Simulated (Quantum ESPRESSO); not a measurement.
# Run report: Yb, band-structure run (part 1 of 3)

The run: band-structure run of Yb (P6₃/mmc, 2 atoms in the cell). Method and program: Kohn-Sham DFT of a periodic cell, PBEsol, SSSP 1.3 efficiency PBE, spin-polarised (Quantum ESPRESSO 7.5).

The structure derives from an entry of the Crystallography Open Database.

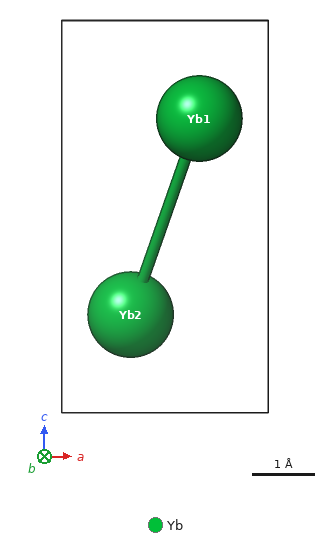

*The input geometry (ball-and-stick view of the cell of the calculation, along the b axis; atoms are numbered from 1 in the order of the input). An atom can appear more than once, as a periodic image.*

Near neighbours in the periodic cell (some may lie outside the picture): Yb has 12 Yb at 3.88 to 3.90 Å.

## Input file
```
&CONTROL
  calculation = 'scf'
  prefix = 'pwscf'
  outdir = './tmp'
  pseudo_dir = './pseudo'
  tprnfor = .true.
  tstress = .true.
  disk_io = 'low'
/
&SYSTEM
  ibrav = 0
  celldm(1) = 8
  nat = 2
  ntyp = 1
  ecutwfc = 55
  ecutrho = 440
  nbnd = 36
  input_dft = 'pbesol'
  occupations = 'smearing'
  smearing = 'fd'
  degauss = 0.00367493
  nspin = 2
  starting_magnetization(1) = 0.0417
/
&ELECTRONS
  conv_thr = 4d-10
  electron_maxstep = 120
  mixing_beta = 0.3
/
ATOMIC_SPECIES
Yb   173.0540 Yb.paw.z_24.atompaw.wentzcovitch.v1.2.upf
CELL_PARAMETERS alat
  0.9164935488669   0.0000000000000   0.0000000000000
 -0.4582467744335   0.7937066957131   0.0000000000000
  0.0000000000000   0.0000000000000   1.5084502574060
ATOMIC_POSITIONS crystal
Yb     0.6666666667    0.3333333333    0.7500000000
Yb     0.3333333333    0.6666666667    0.2500000000
K_POINTS automatic
8 8 4 0 0 0
```

## File bands.in
```
&CONTROL
  calculation = 'bands'
  prefix = 'pwscf'
  outdir = './tmp'
  pseudo_dir = './pseudo'
  disk_io = 'low'
  verbosity = 'high'
/
&SYSTEM
  ibrav = 0
  celldm(1) = 8
  nat = 2
  ntyp = 1
  ecutwfc = 55
  ecutrho = 440
  nbnd = 36
  input_dft = 'pbesol'
  occupations = 'smearing'
  smearing = 'fd'
  degauss = 0.00367493
  nspin = 2
  starting_magnetization(1) = 0.0417
/
&ELECTRONS
  conv_thr = 1d-08
  electron_maxstep = 120
  mixing_beta = 0.3
  diago_full_acc = .true.
  startingwfc = 'random'
/
ATOMIC_SPECIES
Yb   173.0540 Yb.paw.z_24.atompaw.wentzcovitch.v1.2.upf
CELL_PARAMETERS alat
  0.9164935488669   0.0000000000000   0.0000000000000
 -0.4582467744335   0.7937066957131   0.0000000000000
  0.0000000000000   0.0000000000000   1.5084502574060
ATOMIC_POSITIONS crystal
Yb     0.6666666667    0.3333333333    0.7500000000
Yb     0.3333333333    0.6666666667    0.2500000000
K_POINTS crystal
60
 0.0000000000  0.0000000000  0.0000000000 1
 0.0625000000  0.0000000000  0.0000000000 1
 0.1250000000  0.0000000000  0.0000000000 1
 0.1875000000  0.0000000000  0.0000000000 1
 0.2500000000  0.0000000000  0.0000000000 1
 0.3125000000  0.0000000000  0.0000000000 1
 0.3750000000  0.0000000000  0.0000000000 1
 0.4375000000  0.0000000000  0.0000000000 1
 0.5000000000  0.0000000000  0.0000000000 1
 0.4583333333  0.0833333333  0.0000000000 1
 0.4166666667  0.1666666667  0.0000000000 1
 0.3750000000  0.2500000000  0.0000000000 1
 0.3333333333  0.3333333333  0.0000000000 1
 0.2962962963  0.2962962963  0.0000000000 1
 0.2592592593  0.2592592593  0.0000000000 1
 0.2222222222  0.2222222222  0.0000000000 1
 0.1851851852  0.1851851852  0.0000000000 1
 0.1481481481  0.1481481481  0.0000000000 1
 0.1111111111  0.1111111111  0.0000000000 1
 0.0740740741  0.0740740741  0.0000000000 1
 0.0370370370  0.0370370370  0.0000000000 1
 0.0000000000  0.0000000000  0.0000000000 1
 0.0000000000  0.0000000000  0.1250000000 1
 0.0000000000  0.0000000000  0.2500000000 1
 0.0000000000  0.0000000000  0.3750000000 1
 0.0000000000  0.0000000000  0.5000000000 1
 0.0625000000  0.0000000000  0.5000000000 1
 0.1250000000  0.0000000000  0.5000000000 1
 0.1875000000  0.0000000000  0.5000000000 1
 0.2500000000  0.0000000000  0.5000000000 1
 0.3125000000  0.0000000000  0.5000000000 1
 0.3750000000  0.0000000000  0.5000000000 1
 0.4375000000  0.0000000000  0.5000000000 1
 0.5000000000  0.0000000000  0.5000000000 1
 0.4666666667  0.0666666667  0.5000000000 1
 0.4333333333  0.1333333333  0.5000000000 1
 0.4000000000  0.2000000000  0.5000000000 1
 0.3666666667  0.2666666667  0.5000000000 1
 0.3333333333  0.3333333333  0.5000000000 1
 0.3030303030  0.3030303030  0.5000000000 1
 0.2727272727  0.2727272727  0.5000000000 1
 0.2424242424  0.2424242424  0.5000000000 1
 0.2121212121  0.2121212121  0.5000000000 1
 0.1818181818  0.1818181818  0.5000000000 1
 0.1515151515  0.1515151515  0.5000000000 1
 0.1212121212  0.1212121212  0.5000000000 1
 0.0909090909  0.0909090909  0.5000000000 1
 0.0606060606  0.0606060606  0.5000000000 1
 0.0303030303  0.0303030303  0.5000000000 1
 0.0000000000  0.0000000000  0.5000000000 1
 0.5000000000  0.0000000000  0.5000000000 1
 0.5000000000  0.0000000000  0.3750000000 1
 0.5000000000  0.0000000000  0.2500000000 1
 0.5000000000  0.0000000000  0.1250000000 1
 0.5000000000  0.0000000000  0.0000000000 1
 0.3333333333  0.3333333333  0.0000000000 1
 0.3333333333  0.3333333333  0.1250000000 1
 0.3333333333  0.3333333333  0.2500000000 1
 0.3333333333  0.3333333333  0.3750000000 1
 0.3333333333  0.3333333333  0.5000000000 1
```

Hardware: 2 threads of Arm Neoverse V2, 24 GiB of memory available, shared host.

Launched with:
```bash
OMP_NUM_THREADS=1 mpirun -n 2 pw.x -nk 2 -in pw.in > pw.out
OMP_NUM_THREADS=1 mpirun -n 2 pw.x -nk 2 -in bands.in > bands.out
```

## What the program printed
```
This program is part of the open-source Quantum ESPRESSO suite
     for quantum simulation of materials; please cite
         "P. Giannozzi et al., J. Phys.:Condens. Matter 21 395502 (2009);
         "P. Giannozzi et al., J. Phys.:Condens. Matter 29 465901 (2017);
         "P. Giannozzi et al., J. Chem. Phys. 152 154105 (2020);
          URL
     in publications or presentations arising from this work. More details at

     file Yb.paw.z_24.atompaw.wentzcovitch.v1.2.upf: wavefunction(s)  6S 0P 5D 0D 4F 0F renormalized

     IMPORTANT: XC functional enforced from input :
     Exchange-correlation= PBESOL
                           (   1   4  10   8   0   0   0)
     Any further DFT definition will be discarded
     Please, verify this is what you really want

     Message from routine setup:
     using ibrav=0 with symmetry is DISCOURAGED, use correct ibrav instead

     K-points division:     npool     =       2
     Subspace diagonalization in iterative solution of the eigenvalue problem:
     a serial algorithm will be used

     G-vector sticks info
     --------------------
     sticks:   dense  smooth     PW     G-vecs:    dense   smooth      PW
     Sum        1639     817    241                87603    30981    4915

     Using Slab Decomposition

     bravais-lattice index     =            0
     lattice parameter (alat)  =       8.0000  a.u.
     unit-cell volume          =     561.8112 (a.u.)^3
     number of atoms/cell      =            2
     number of atomic types    =            1
     number of electrons       =        48.00
     number of Kohn-Sham states=           36
     kinetic-energy cutoff     =      55.0000  Ry
     charge density cutoff     =     440.0000  Ry
     scf convergence threshold =      4.0E-10
     mixing beta               =       0.3000
     number of iterations used =            8  plain     mixing
     Exchange-correlation= PBESOL
                           (   1   4  10   8   0   0   0)

     celldm(1)=   8.000000  celldm(2)=   0.000000  celldm(3)=   0.000000
     celldm(4)=   0.000000  celldm(5)=   0.000000  celldm(6)=   0.000000

     crystal axes: (cart. coord. in units of alat)
               a(1) = (   0.916494   0.000000   0.000000 )
               a(2) = (  -0.458247   0.793707   0.000000 )
               a(3) = (   0.000000   0.000000   1.508450 )

     reciprocal axes: (cart. coord. in units 2 pi/alat)
               b(1) = (  1.091115  0.629956 -0.000000 )
               b(2) = (  0.000000  1.259911  0.000000 )
               b(3) = (  0.000000 -0.000000  0.662932 )

     PseudoPot. # 1 for Yb read from file:
     Yb.paw.z_24.atompaw.wentzcovitch.v1.2.upf
     Pseudo is Projector augmented-wave + core cor, Zval = 24.0
     Generated using ATOMPAW code
     Shape of augmentation charge: BESSEL
     Using radial grid of 1117 points,  8 beta functions with:
                l(1) =   0
                l(2) =   0
                l(3) =   1
                l(4) =   1
                l(5) =   2
                l(6) =   2
                l(7) =   3
                l(8) =   3
     Q(r) pseudized with 0 coefficients

     atomic species   valence    mass     pseudopotential
     Yb               24.00   173.05400     Yb( 1.00)

     Starting magnetic structure
     atomic species   magnetization
     Yb              0.042

     24 Sym. Ops., with inversion, found (12 have fractional translation)

   Cartesian axes

     site n.     atom                  positions (alat units)
         1        Yb     tau(   1) = (   0.4582468   0.2645689   1.1313377  )
         2        Yb     tau(   2) = (  -0.0000000   0.5291378   0.3771126  )

     number of k points=    30  Fermi-Dirac smearing, width (Ry)=  0.0037
                       cart. coord. in units 2pi/alat
        k(    1) = (   0.0000000   0.0000000   0.0000000), wk =   0.0039062
        k(    2) = (   0.0000000   0.0000000   0.1657330), wk =   0.0078125
        k(    3) = (   0.0000000   0.0000000  -0.3314660), wk =   0.0039062
        k(    4) = (   0.0000000   0.1574889   0.0000000), wk =   0.0234375
        k(    5) = (   0.0000000   0.1574889   0.1657330), wk =   0.0468750
        k(    6) = (   0.0000000   0.1574889  -0.3314660), wk =   0.0234375
        k(    7) = (   0.0000000   0.3149778   0.0000000), wk =   0.0234375
        k(    8) = (   0.0000000   0.3149778   0.1657330), wk =   0.0468750
        k(    9) = (   0.0000000   0.3149778  -0.3314660), wk =   0.0234375
        k(   10) = (   0.0000000   0.4724667   0.0000000), wk =   0.0234375
        k(   11) = (   0.0000000   0.4724667   0.1657330), wk =   0.0468750
        k(   12) = (   0.0000000   0.4724667  -0.3314660), wk =   0.0234375
        k(   13) = (   0.0000000  -0.6299556   0.0000000), wk =   0.0117188
        k(   14) = (   0.0000000  -0.6299556   0.1657330), wk =   0.0234375
        k(   15) = (   0.0000000  -0.6299556  -0.3314660), wk =   0.0117188
        k(   16) = (   0.1363894   0.2362334   0.0000000), wk =   0.0234375
        k(   17) = (   0.1363894   0.2362334   0.1657330), wk =   0.0468750
        k(   18) = (   0.1363894   0.2362334  -0.3314660), wk =   0.0234375
        k(   19) = (   0.1363894   0.3937223   0.0000000), wk =   0.0468750
        k(   20) = (   0.1363894   0.3937223   0.1657330), wk =   0.0937500
        k(   21) = (   0.1363894   0.3937223  -0.3314660), wk =   0.0468750
        k(   22) = (   0.1363894   0.5512112   0.0000000), wk =   0.0468750
        k(   23) = (   0.1363894   0.5512112   0.1657330), wk =   0.0937500
        k(   24) = (   0.1363894   0.5512112  -0.3314660), wk =   0.0468750
        k(   25) = (   0.2727788   0.4724667   0.0000000), wk =   0.0234375
        k(   26) = (   0.2727788   0.4724667   0.1657330), wk =   0.0468750
        k(   27) = (   0.2727788   0.4724667  -0.3314660), wk =   0.0234375
        k(   28) = (   0.2727788   0.6299556   0.0000000), wk =   0.0234375
        k(   29) = (   0.2727788   0.6299556   0.1657330), wk =   0.0468750
        k(   30) = (   0.2727788   0.6299556  -0.3314660), wk =   0.0234375

     Dense  grid:    87603 G-vectors     FFT dimensions: (  50,  50,  90)

     Smooth grid:    30981 G-vectors     FFT dimensions: (  36,  36,  60)

     Generating pointlists ...
     new r_m :   0.3781 (alat units)  3.0244 (a.u.) for type    1

     Initial potential from superposition of free atoms

     starting charge      47.9920, renormalised to      48.0000
     Starting wfcs are   64 randomized atomic wfcs
     Checking if some PAW data can be deallocated...

     Self-consistent Calculation

     iteration #  1     ecut=    55.00 Ry     beta= 0.30
     Davidson diagonalization with overlap
     ethr =  1.00E-02,  avg # of iterations =  5.9

     total energy              =   -2004.59469579 Ry
     estimated scf accuracy    <       0.68360806 Ry

     total magnetization       =     0.15 Bohr mag/cell
     absolute magnetization    =     0.15 Bohr mag/cell

     iteration #  2     ecut=    55.00 Ry     beta= 0.30
     Davidson diagonalization with overlap
     ethr =  1.42E-03,  avg # of iterations =  2.5

     total energy              =   -2004.01475920 Ry
     estimated scf accuracy    <       4.23513739 Ry

     total magnetization       =     3.72 Bohr mag/cell
     absolute magnetization    =     3.73 Bohr mag/cell

     iteration #  3     ecut=    55.00 Ry     beta= 0.30
     Davidson diagonalization with overlap
     ethr =  1.42E-03,  avg # of iterations =  2.1

     total energy              =   -2004.93043139 Ry
     estimated scf accuracy    <       0.33506174 Ry

     total magnetization       =     0.12 Bohr mag/cell
     absolute magnetization    =     0.12 Bohr mag/cell

     iteration #  4     ecut=    55.00 Ry     beta= 0.30
     Davidson diagonalization with overlap
     ethr =  6.98E-04,  avg # of iterations =  1.2

     total energy              =   -2004.85205000 Ry
     estimated scf accuracy    <       0.18970139 Ry

     total magnetization       =     0.10 Bohr mag/cell
     absolute magnetization    =     0.10 Bohr mag/cell

     iteration #  5     ecut=    55.00 Ry     beta= 0.30
     Davidson diagonalization with overlap
     ethr =  3.95E-04,  avg # of iterations =  2.4

     total energy              =   -2004.90463449 Ry
     estimated scf accuracy    <       0.16993973 Ry

     total magnetization       =     0.76 Bohr mag/cell
     absolute magnetization    =     0.78 Bohr mag/cell

     iteration #  6     ecut=    55.00 Ry     beta= 0.30
     Davidson diagonalization with overlap
     ethr =  3.54E-04,  avg # of iterations =  1.0

     total energy              =   -2004.88340450 Ry
     estimated scf accuracy    <       0.20139710 Ry

     total magnetization       =     0.78 Bohr mag/cell
     absolute magnetization    =     0.80 Bohr mag/cell

     iteration #  7     ecut=    55.00 Ry     beta= 0.30
     Davidson diagonalization with overlap
     ethr =  3.54E-04,  avg # of iterations =  1.0

     total energy              =   -2004.89706471 Ry
     estimated scf accuracy    <       0.00183948 Ry

     total magnetization       =     0.17 Bohr mag/cell
     absolute magnetization    =     0.20 Bohr mag/cell

     iteration #  8     ecut=    55.00 Ry     beta= 0.30
     Davidson diagonalization with overlap
     ethr =  3.83E-06,  avg # of iterations =  7.1

     total energy              =   -2004.89241688 Ry
     estimated scf accuracy    <       0.30242894 Ry

     total magnetization       =     0.72 Bohr mag/cell
     absolute magnetization    =     0.75 Bohr mag/cell

     iteration #  9     ecut=    55.00 Ry     beta= 0.30
     Davidson diagonalization with overlap
     ethr =  3.83E-06,  avg # of iterations =  2.1

     total energy              =   -2004.89255687 Ry
     estimated scf accuracy    <       0.04952674 Ry

     total magnetization       =     0.34 Bohr mag/cell
     absolute magnetization    =     0.38 Bohr mag/cell

     iteration # 10     ecut=    55.00 Ry     beta= 0.30
     Davidson diagonalization with overlap
     ethr =  3.83E-06,  avg # of iterations =  2.1

     total energy              =   -2004.90136386 Ry
     estimated scf accuracy    <       0.00214964 Ry

     total magnetization       =     0.17 Bohr mag/cell
     absolute magnetization    =     0.19 Bohr mag/cell

     iteration # 11     ecut=    55.00 Ry     beta= 0.30
     Davidson diagonalization with overlap
     ethr =  3.83E-06,  avg # of iterations =  4.6

     total energy              =   -2004.90197301 Ry
     estimated scf accuracy    <       1.92080294 Ry

     total magnetization       =     2.22 Bohr mag/cell
     absolute magnetization    =     2.22 Bohr mag/cell

     iteration # 12     ecut=    55.00 Ry     beta= 0.30
     Davidson diagonalization with overlap
     ethr =  3.83E-06,  avg # of iterations =  3.4

     total energy              =   -2004.84343281 Ry
     estimated scf accuracy    <       0.61344614 Ry

     total magnetization       =     1.35 Bohr mag/cell
     absolute magnetization    =     1.35 Bohr mag/cell

     iteration # 13     ecut=    55.00 Ry     beta= 0.30
     Davidson diagonalization with overlap
     ethr =  3.83E-06,  avg # of iterations =  4.4

     total energy              =   -2004.89859033 Ry
     estimated scf accuracy    <       0.02090034 Ry

     total magnetization       =     0.10 Bohr mag/cell
     absolute magnetization    =     0.12 Bohr mag/cell

     iteration # 14     ecut=    55.00 Ry     beta= 0.30
     Davidson diagonalization with overlap
     ethr =  3.83E-06,  avg # of iterations =  2.2

     total energy              =   -2004.89482585 Ry
     estimated scf accuracy    <       0.03491612 Ry

     total magnetization       =     0.14 Bohr mag/cell
     absolute magnetization    =     0.14 Bohr mag/cell

     iteration # 15     ecut=    55.00 Ry     beta= 0.30
     Davidson diagonalization with overlap
     ethr =  3.83E-06,  avg # of iterations =  2.3

     total energy              =   -2004.89419486 Ry
     estimated scf accuracy    <       0.00601559 Ry

     total magnetization       =     0.13 Bohr mag/cell
     absolute magnetization    =     0.20 Bohr mag/cell

     iteration # 16     ecut=    55.00 Ry     beta= 0.30
     Davidson diagonalization with overlap
     ethr =  3.83E-06,  avg # of iterations =  1.0

     total energy              =   -2004.89506480 Ry
     estimated scf accuracy    <       0.00376218 Ry

     total magnetization       =     0.21 Bohr mag/cell
     absolute magnetization    =     0.28 Bohr mag/cell

     iteration # 17     ecut=    55.00 Ry     beta= 0.30
     Davidson diagonalization with overlap
     ethr =  3.83E-06,  avg # of iterations =  1.1

     total energy              =   -2004.89582051 Ry
     estimated scf accuracy    <       0.00345577 Ry

     total magnetization       =     0.09 Bohr mag/cell
     absolute magnetization    =     0.11 Bohr mag/cell

     iteration # 18     ecut=    55.00 Ry     beta= 0.30
     Davidson diagonalization with overlap
     ethr =  3.83E-06,  avg # of iterations =  1.0

     total energy              =   -2004.89578281 Ry
     estimated scf accuracy    <       0.00312955 Ry

     total magnetization       =     0.05 Bohr mag/cell
     absolute magnetization    =     0.05 Bohr mag/cell

     iteration # 19     ecut=    55.00 Ry     beta= 0.30
     Davidson diagonalization with overlap
     ethr =  3.83E-06,  avg # of iterations =  1.0

     total energy              =   -2004.89557891 Ry
     estimated scf accuracy    <       0.00147756 Ry

     total magnetization       =     0.03 Bohr mag/cell
     absolute magnetization    =     0.04 Bohr mag/cell

     iteration # 20     ecut=    55.00 Ry     beta= 0.30
     Davidson diagonalization with overlap
     ethr =  3.08E-06,  avg # of iterations =  1.0

     total energy              =   -2004.89516095 Ry
     estimated scf accuracy    <       0.00017393 Ry

     total magnetization       =     0.02 Bohr mag/cell
     absolute magnetization    =     0.02 Bohr mag/cell

     iteration # 21     ecut=    55.00 Ry     beta= 0.30
     Davidson diagonalization with overlap
     ethr =  3.62E-07,  avg # of iterations =  3.9

     total energy              =   -2004.89541523 Ry
     estimated scf accuracy    <       0.01541345 Ry

     total magnetization       =    -0.13 Bohr mag/cell
     absolute magnetization    =     0.16 Bohr mag/cell

     iteration # 22     ecut=    55.00 Ry     beta= 0.30
     Davidson diagonalization with overlap
     ethr =  3.62E-07,  avg # of iterations =  1.9

     total energy              =   -2004.89565748 Ry
     estimated scf accuracy    <       0.00471823 Ry

     total magnetization       =    -0.11 Bohr mag/cell
     absolute magnetization    =     0.17 Bohr mag/cell

     iteration # 23     ecut=    55.00 Ry     beta= 0.30
     Davidson diagonalization with overlap
     ethr =  3.62E-07,  avg # of iterations =  1.0

     total energy              =   -2004.89566178 Ry
     estimated scf accuracy    <       0.00462747 Ry

     total magnetization       =    -0.12 Bohr mag/cell
     absolute magnetization    =     0.16 Bohr mag/cell

     iteration # 24     ecut=    55.00 Ry     beta= 0.30
     Davidson diagonalization with overlap
     ethr =  3.62E-07,  avg # of iterations =  1.0
```

Run time: the PBEsol band structure behind this (2 atoms in its input) took 12 min of wall time on 2 MPI ranks of Arm Neoverse V2. The machine was shared, so the time is rough.
